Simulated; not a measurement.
Single-point calculation, with input and output: MnNi3

MnNi3 (Pm-3m, 4 atoms in the cell), computed with DFT, PBE, plane waves, PAW, spin-polarised.

The structure derives from an entry of the Crystallography Open Database. Figures and captions count atoms from 1; the log counts them from 0 in places.

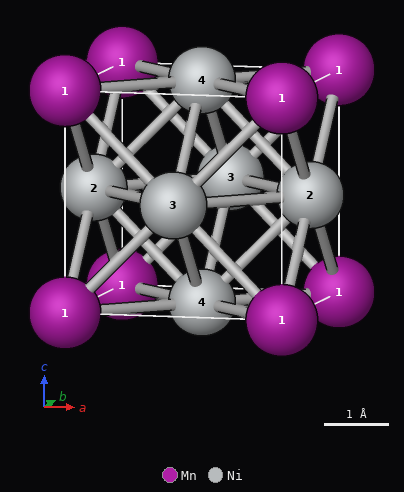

The structure as given in the input (ball-and-stick view of the cell of the calculation, seen slightly off an axis; atoms are numbered from 1 in the order of the input). Near neighbours in the crystal (not all of them lie inside the picture): Mn has 12 Ni at 2.51 Å; Ni has 4 Mn at 2.51 Å and 8 Ni at 2.51 Å.

**Input file**
```yaml
crystal:
  lattice:
    - [3.5543141182, 0.0, 0.0]
    - [0.0, 3.5543141182, 0.0]
    - [0.0, 0.0, 3.5543141182]
  atoms:
    - { symbol: Mn, position: [0.0, 0.0, 0.0], spin: 3.55 }
    - { symbol: Ni, position: [0.0, 0.5, 0.5], spin: 0.59 }
    - { symbol: Ni, position: [0.5, 0.0, 0.5], spin: 0.59 }
    - { symbol: Ni, position: [0.5, 0.5, 0.0], spin: 0.59 }
basis:
  ecutwfc: 300
  ecutrho_ratio: 4
kpoints:
  mp_grid: { grid: [6, 6, 6] }
hamiltonian:
  xc: pbe
scf:
  occupations: { method: gaussian, width: 0.05 }
output:
  forces: true
  stress: true
  eigenvalues: true
  populations: true
magnetization:
  spin_polarized: true
```

Hardware: 1 thread of Arm Neoverse N1, 98 GiB of memory available, shared host.

Command:
```bash
dft run input.yaml --threads 1 --pin off --max-ram 2560MiB --backend cpu --events-out ev --progress --plain --runs-dir out
```

**Output**
```
Warning: basis.ecutwfc = 300 eV is below the records' recommended 420 eV, and the density's cutoff is lower with it unless basis.ecutrho_ratio is high enough to keep the records' density cutoff: compare with a run at a higher cutoff
Warning: basis.ecutrho_ratio = 4 (ecutrho = 1200 eV) is below the records' recommended 1680 eV
Engine: dft, aarch64-unknown-linux-gnu
Pseudopotentials: kind: paw
Pseudopotential: Mn, paw, valence charge 15, recommended cutoff 420 eV (normal), Mn.paw
Pseudopotential: Ni, paw, valence charge 18, recommended cutoff 420 eV (normal), Ni.paw
Functional definition: PBE
  parameter kappa = 0.804
  parameter beta = 0.06672455060314922
  exchange = pbe_x(kappa = kappa, mu = beta*pi^2/3)
  correlation = pbe_c(beta = beta)
Crystal: 4 atoms, lattice volume = 44.902 Å³
Basis set: ecut = 300 eV, 515 PW (Γ), exchange–correlation on 48×48×48 points (8 copies of the dense FFT grid, shifted against one another)
Bands: 45, of which v1, the nominal top of the filled ones, is band 35 counted from 1 (34 counted from 0)
Symmetry: 48 space group operations
Space group: Pm-3m (ITA 221), of the structure as read, at distance tolerance 3.6e-5 Å
Magnetic group: BNS 221.92 (UNI 1594), of the structure as read, at distance tolerance 3.6e-5 Å
k-points: 20 of 216
Non-local potential: Mn, projectors of the file, l = 0: 3, l = 1: 2, l = 2: 3, l = 3: 1
Non-local potential: Ni, projectors of the file, l = 0: 3, l = 1: 2, l = 2: 3, l = 3: 1
PAW form: soft (Blöchl's): semilocal exchange-correlation on the pseudo side does not see the compensation charge
PAW one-centre angular grid: Mn, 590 points (default); XC on 64 Gauss nodes
PAW one-centre angular grid: Ni, 590 points (default); XC on 64 Gauss nodes
Initial density: superposition of atomic densities (chi_scale 0.1, normalization cell)
Starting moments: Σ|m| = 5.32 μB on 4 of 4 sites
Initial wavefunctions: pseudopotential atomic-orbital guess
Functional: x = pbe(κ = 0.804, μ = 0.2195149727645171), c = pbe(β = 0.06672455060314922)
SCF iter   1: F=—  HF=-21415.414175 eV  |F-HF|=—  |Δ(HF+E_count)|=         —  Δρ=6.51e-2 (↑6.51e-2 ↓6.44e-2)  dr2=2.78e0  dr2_m=7.34e-1  M=4.521 μB ∫|m|=4.723 μB  β_m=0.30  ethr=3.10e-3  ⟨swp⟩=5.0  Hψ=5595  notcnv=0  defer=2
Mixer restart at iter 1: flushing history
preconditioner: auto → Kerker (q_TF=auto, 2.931 Å⁻¹)  [metal: Δε(μ)=0.016 eV  Ē_g=8.156 eV  σ=0.050 eV  W_gap=0.18  n_scr=18 (ndim 8)  ℏωp=33.7 eV  f_vac=0.000  D(μ)=7.72/eV (n_scr^D=122)]
spin=Collinear: Kerker preconditioning applied to the charge; magnetization (m = ρ↑ − ρ↓) channel mixes plain (no charge-response kernel on spin).
SCF iter   2: F=—  HF=-21414.339852 eV  |F-HF|=—  |Δ(HF+E_count)|=    1.07e0  Δρ=2.78e-2 (↑2.78e-2 ↓2.04e-2)  dr2=4.73e-1  dr2_m=7.35e-2  M=4.699 μB ∫|m|=4.937 μB  β_m=0.31  ethr=3.10e-3  ⟨swp⟩=2.2  Hψ=2975  notcnv=0  defer=141
SCF iter   3: F=—  HF=-21415.489044 eV  |F-HF|=—  |Δ(HF+E_count)|=    1.15e0  Δρ=2.31e-2 (↑2.31e-2 ↓1.86e-2)  dr2=3.09e-1  dr2_m=4.82e-2  M=4.765 μB ∫|m|=5.047 μB  β_m=0.66  ethr=6.85e-4  ⟨swp⟩=2.0  Hψ=2116  notcnv=0  defer=142
SCF iter   4: F=—  HF=-21417.225537 eV  |F-HF|=—  |Δ(HF+E_count)|=    1.74e0  Δρ=2.89e-2 (↑2.37e-2 ↓2.89e-2)  dr2=7.49e-1  dr2_m=2.19e-2  M=4.747 μB ∫|m|=5.108 μB  β_m=0.66  ethr=4.48e-4  ⟨swp⟩=2.6  Hψ=2589  notcnv=0  defer=140
SCF iter   5: F=—  HF=-21417.433723 eV  |F-HF|=—  |Δ(HF+E_count)|=   2.08e-1  Δρ=6.43e-3 (↑6.43e-3 ↓4.45e-3)  dr2=4.25e-2  dr2_m=1.11e-3  M=4.767 μB ∫|m|=5.174 μB  β_m=0.74  ethr=4.48e-4  ⟨swp⟩=2.1  Hψ=2927  notcnv=0  defer=140
SCF iter   6: F=—  HF=-21417.428346 eV  |F-HF|=—  |Δ(HF+E_count)|=   5.38e-3  Δρ=1.68e-3 (↑1.32e-3 ↓1.68e-3)  dr2=1.09e-3  dr2_m=4.48e-4  M=4.766 μB ∫|m|=5.180 μB  β_m=0.87  ethr=6.16e-5  ⟨swp⟩=2.1  Hψ=2785  notcnv=0  defer=141
SCF iter   7: F=—  HF=-21417.428788 eV  |F-HF|=—  |Δ(HF+E_count)|=   4.42e-4  Δρ=1.26e-3 (↑5.86e-4 ↓1.26e-3)  dr2=9.53e-4  dr2_m=1.37e-4  M=4.775 μB ∫|m|=5.195 μB  β_m=0.94  ethr=1.58e-6  ⟨swp⟩=2.0  Hψ=2436  notcnv=0  defer=141
SCF iter   8: F=—  HF=-21417.428763 eV  |F-HF|=—  |Δ(HF+E_count)|=   2.47e-5  Δρ=2.58e-4 (↑2.58e-4 ↓1.33e-4)  dr2=4.68e-5  dr2_m=4.67e-6  M=4.773 μB ∫|m|=5.195 μB  β_m=0.97  ethr=1.38e-6  ⟨swp⟩=2.0  Hψ=2446  notcnv=0  defer=141
SCF iter   9: F=—  HF=-21417.428762 eV  |F-HF|=—  |Δ(HF+E_count)|=   1.17e-6  Δρ=1.49e-4 (↑1.49e-4 ↓1.34e-4)  dr2=1.75e-5  dr2_m=3.29e-6  M=4.772 μB ∫|m|=5.194 μB  β_m=0.98  ethr=6.78e-8  ⟨swp⟩=2.0  Hψ=2522  notcnv=0  defer=141
SCF iter  10: F=—  HF=-21417.428768 eV  |F-HF|=—  |Δ(HF+E_count)|=   5.95e-6  Δρ=6.69e-5 (↑6.15e-5 ↓6.69e-5)  dr2=5.36e-6  dr2_m=3.48e-7  M=4.772 μB ∫|m|=5.194 μB  β_m=0.99  ethr=2.53e-8  ⟨swp⟩=1.6  Hψ=2034  notcnv=0  defer=141
SCF iter  11: F=—  HF=-21417.428768 eV  |F-HF|=—  |Δ(HF+E_count)|=   3.32e-8  Δρ=1.01e-5 (↑4.72e-6 ↓1.01e-5)  dr2=6.90e-8  dr2_m=6.19e-9  M=4.772 μB ∫|m|=5.194 μB  β_m=1.00  ethr=7.77e-9  ⟨swp⟩=1.8  Hψ=2254  notcnv=0  defer=141
SCF iter  12: F=—  HF=-21417.428768 eV  |F-HF|=—  |Δ(HF+E_count)|=   1.83e-8  Δρ=1.38e-5 (↑6.47e-6 ↓1.38e-5)  dr2=1.55e-7  dr2_m=6.12e-9  M=4.772 μB ∫|m|=5.194 μB  β_m=0.97  ethr=1.00e-10  ⟨swp⟩=1.3  Hψ=1819  notcnv=0  defer=141
SCF iter  13: F=-21417.428768 eV  HF=-21417.428768 eV  |F-HF|=6.78e-9  |Δ(HF+E_count)|=   1.12e-8  Δρ=3.30e-6 (↑1.56e-6 ↓3.30e-6)  dr2=6.71e-9  dr2_m=3.36e-10  M=4.772 μB ∫|m|=5.194 μB  ethr=1.00e-10  ⟨swp⟩=6.6  Hψ=6647  notcnv=0
SCF 1 converged in 13 iterations: F = -21417.428768 eV  dr2 = 6.71e-9
  greatest PAW one-centre occupation: 1.003 electrons in one spin orbital (limit 2), on the Ni atom at site 2 (counted from 0), in its partial waves of l = 1
```

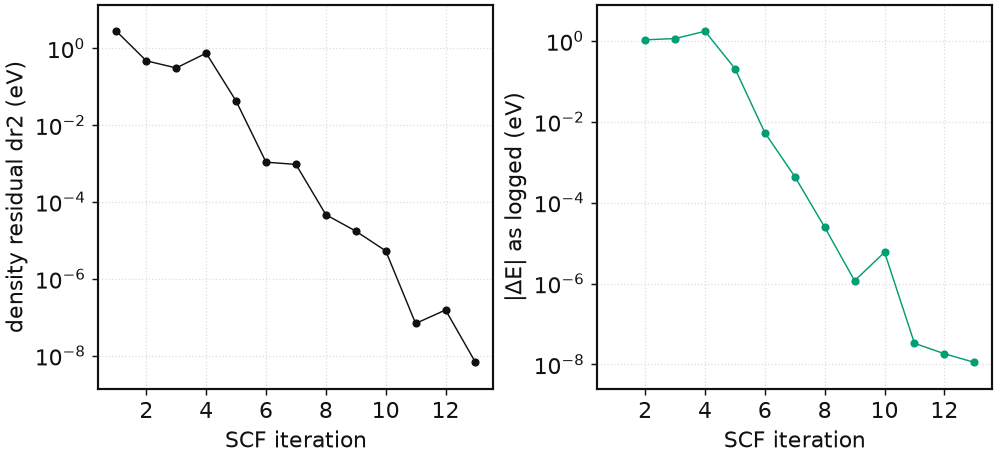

Convergence of the self-consistent field: density residual dr2 and size of the energy change against the SCF iteration. The residual falls unevenly and jumps up by a factor of two or more 2 times on the way down.

```
SCF converged after 13 iterations
Magnetization: 4.7724 μB (36.8862 up, 32.1138 down)
Absolute magnetization: 5.1954 μB (∫|ρ↑−ρ↓|, with the PAW one-centre terms)
Spin contamination: 0.1653 ħ² per cell (⟨S²⟩ above its minimum at these occupations)
Per-site moments (μB) at R_I (Å): [(3.1857790431864683, 1.0367278413716006), (0.536796984567291, 1.0367278413716006), (0.5367969845672914, 1.0367278413716006), (0.5367969845672909, 1.0367278413716006)]
Free energy (F): -21417.428768 eV
Harris-Foulkes:  -21417.428768 eV  (|F-HF|=6.78e-9)
Internal energy: -21417.426538 eV  (E = F + TS)
E sigma→0 (E₀):  -21417.427653 eV
Entropy (-TS):   -0.002231 eV (-0.558 meV/atom)
Fermi energy:    17.932061 eV
--- Per-component energies (eV) ---
  E_band       = -1053.375954
  E_kinetic    = 1155.818252
  E_local      = -12178.480541  (includes V_loc(G=0)·N_el)
  E_nonlocal   = 2177.332940
  E_hartree    = 5096.904074
  E_xc         = -368.385446
  E_vxc        = -473.919425  (∫ρ·V_xc dr)
  E_paw        = -6215.490393  (= ΣΔE_a)
  E_vpaw       = -1927.910483  (= ΣTr[D̂ρ^β])
  E_aug_tail   = -0.015394  (compensation charges beyond the density's cutoff)
  E_ewald      = -11085.110030
  E_smearing   = -0.002231  (= −TS)
  E_closure    = 0.000000  (closes the sum)
  Σ components = -21417.428768   (vs F -21417.428768, Δ=0.00e0)
--- Forces (eV/Å), atoms counted from 1 ---
  atom   1  Mn     0.00000000     0.00000000    -0.00000000
  atom   2  Ni     0.00000000    -0.00000000     0.00000000
  atom   3  Ni     0.00000000    -0.00000000     0.00000000
  atom   4  Ni    -0.00000000    -0.00000000     0.00000000
  max |Σ_I F_I| component: 8.84e-29 eV/Å
--- Stress (GPa, compression-positive) ---
        4.696636       0.000000       0.000000
       -0.000000       4.696636       0.000000
        0.000000       0.000000       4.696636
  P = ⅓ Tr σ = 4.6966 GPa (46.966 kbar)
--- Band table (eV; the first three rows and the last of 40) ---
  k-point 0 ↑: bands = ["-85.6321", "-85.6030", "-85.6030", "-62.6636", "-46.0291", "-46.0291", "-46.0291", "-45.9539", "-45.9539", "-45.9539", "-45.9082", "-45.9082", "-45.9082", "-31.3883", "-31.3883", "-31.3883", "9.1142", "13.0596", "13.0596", "13.6254", "13.7755", "13.7755", "13.7755", "15.6485", "15.6485", "15.6485", "16.8181", "16.8181", "17.3488", "17.5063", "17.5063", "17.5063", "17.7168", "17.7168", "18.0698", "18.0698", "18.0698", "20.4398", "20.4398", "20.4398", "27.1724", "27.1724", "27.6280", "32.1108", "32.1108"]
  k-point 1 ↑: bands = ["-85.6303", "-85.6047", "-85.6030", "-62.6635", "-46.0279", "-46.0279", "-46.0277", "-45.9597", "-45.9560", "-45.9560", "-45.9119", "-45.9106", "-45.9106", "-31.3916", "-31.3889", "-31.3889", "9.4717", "13.1476", "13.2326", "13.7462", "13.8889", "13.9030", "13.9030", "15.5156", "15.7649", "15.7649", "16.7089", "16.8666", "16.9576", "16.9576", "17.2175", "17.5045", "17.5406", "17.6193", "17.6491", "17.6491", "18.0667", "18.9515", "21.4750", "21.4750", "27.2514", "27.5000", "29.4252", "30.9058", "30.9058"]
  k-point 2 ↑: bands = ["-85.6258", "-85.6091", "-85.6030", "-62.6634", "-46.0163", "-46.0163", "-46.0049", "-45.9598", "-45.9598", "-45.9595", "-45.9436", "-45.9149", "-45.9149", "-31.3973", "-31.3888", "-31.3888", "10.4927", "13.0246", "13.6650", "14.1121", "14.2110", "14.2958", "14.2958", "15.1565", "15.9090", "15.9090", "16.0750", "16.0750", "16.3630", "16.8613", "16.8936", "17.0131", "17.1193", "17.1193", "17.1856", "17.4242", "17.5070", "18.0666", "23.4479", "23.4479", "27.5475", "27.6708", "28.3443", "28.3443", "29.4510"]
  k-point 19 ↓: bands = ["-84.9003", "-84.9003", "-84.9003", "-59.1064", "-45.3600", "-45.3466", "-45.3466", "-45.3466", "-45.2400", "-45.2400", "-45.2400", "-45.2039", "-45.2039", "-27.9155", "-27.9155", "-27.9155", "13.7453", "13.7453", "13.7453", "13.9401", "16.1973", "16.1973", "16.1973", "16.4289", "16.4289", "16.4289", "16.7311", "16.7311", "17.5686", "17.8665", "17.8665", "17.8665", "18.1137", "18.1137", "18.1137", "19.5190", "19.5190", "19.5190", "20.2463", "20.2463", "24.8147", "24.8147", "24.8147", "25.4487", "39.0428"]
--- Löwdin populations: 4 sites ---
  site symbol       q [e]    m [muB]
     0     Mn     14.7440     3.4051
     1     Ni     17.8083     0.4969
     2     Ni     17.8083     0.4969
     3     Ni     17.8083     0.4969
  spilling = 0.012047 (of n_electrons = 69.000000)
```

**File populations.tsv**
```
# site	symbol	l	j	q_up	q_dn
# orbitals = lowdin
# n_electrons = 69.000000
# spilling = 0.012047
0	Mn	0_3S	-	0.999381	0.999501
0	Mn	0_4S	-	0.456966	0.475804
0	Mn	1_3P	-	2.998273	2.998283
0	Mn	2_3D	-	4.619939	1.195844
1	Ni	0_3S	-	0.997640	0.997611
1	Ni	0_4S	-	0.448195	0.492211
1	Ni	1_3P	-	2.998974	2.998749
1	Ni	2_3D	-	4.707789	4.167085
2	Ni	0_3S	-	0.997640	0.997611
2	Ni	0_4S	-	0.448195	0.492211
2	Ni	1_3P	-	2.998974	2.998749
2	Ni	2_3D	-	4.707789	4.167085
3	Ni	0_3S	-	0.997640	0.997611
3	Ni	0_4S	-	0.448195	0.492211
3	Ni	1_3P	-	2.998974	2.998749
3	Ni	2_3D	-	4.707789	4.167085
```

**Summary**

| quantity | value |
| --- | --- |
| outcome | converged |
| space group (tolerance 0.01 Å) | Pm-3m (221) |
| electrons treated | 69 |
| free energy | −21417.4288 eV |
| Fermi energy | 17.932 eV |
| gap on the k-point mesh | none (metallic) |
| net moment of the cell | 4.77 μB |
| integrated absolute moment | 5.20 μB |
| pressure | 4.70 GPa |
| largest force (length of the vector) | under 0.001 eV/Å |
| wall time | 15 s |
| peak memory | 0.4 GiB |

**Remarks**

Settings chosen away from the usual ones: volume x 0.980. These settings are looser than, or depart from, a standard set-up, so the numbers are not reference values for this system. The program warns: the cutoff is below the recommended one.
